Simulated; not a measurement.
# An interstitial H atom in CaSe: computed EPR spectrum

Density-functional theory (PBE) gave the hyperfine couplings of this centre in CaSe (spin 1/2), and a spin Hamiltonian with them the powder spectrum at 9.3 GHz, with a chosen line width of 0.3 mT. Nothing here is fitted to an experiment.

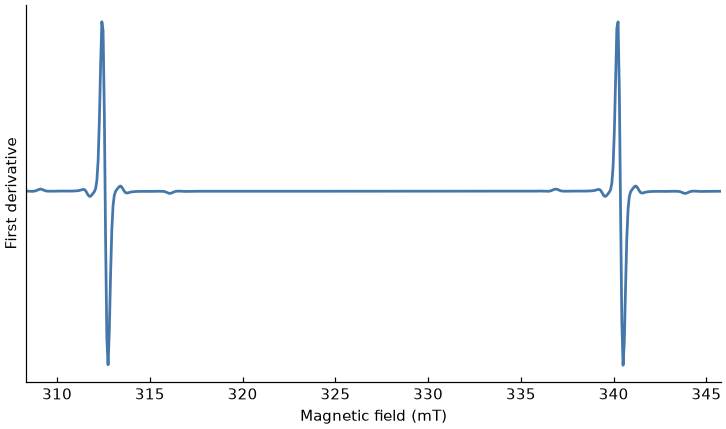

| nucleus | number | distance (Å) | abundance (%) | A_iso (MHz) | principal values (MHz) |
| --- | --- | --- | --- | --- | --- |
| ¹H | 1 | 0.00 | 99.99 | 788.4 | 788.4, 788.4, 788.4 |
| ⁷⁷Se | 4 | 2.62 | 7.63 | 100.3 | 51.2, 51.2, 198.5 |
| ⁴³Ca | 4 | 2.51 | 0.14 | 0.6 | 0.2, 0.7, 0.7 |

The strongest coupling in the table to an abundant isotope is that of the ¹H nucleus: 788 MHz or 27.7 mT. By itself it splits the signal into 2 lines. With r²SCAN the isotropic part of this coupling is 935.5 in place of 788.4 MHz, so it depends on the functional. Without any nuclei the signal would lie at 327.1 mT (g = 2.0316). The g shifts come from orbital moments inside spheres around the atoms. The cell has 17 atoms, which puts neighbouring centres 8.4 Å apart. That is far more crowded than in a dilute crystal. Atoms that lie as near to a neighbouring centre as to this one are left out.

Measured cost of this study's runs, whether or not they are used above (Ca8HSe8, 17 atoms, k-mesh 2×2×2), on shared hosts:

| program | run | level | cutoff | hardware | wall time |
| --- | --- | --- | --- | --- | --- |
| unnamed code | relaxation of atoms and fields at the nuclei | PBE, spin-polarised | 420 eV | 3 threads of Intel Xeon at 2.80GHz (Skylake/Cascade Lake) | 1.7 min |
| unnamed code | SCF and fields at the nuclei | PBE, spin-polarised | 420 eV | 3 threads of Intel Xeon at 2.80GHz (Skylake/Cascade Lake) | 38 s |
| unnamed code | SCF and fields at the nuclei | PBEsol, spin-polarised | 420 eV | 3 threads of Intel Xeon at 2.80GHz (Skylake/Cascade Lake) | 19 s |
| unnamed code | SCF and fields at the nuclei | r2SCAN, spin-polarised | 500 eV | 3 threads of Intel Xeon at 2.80GHz (Skylake/Cascade Lake) | 42 s |
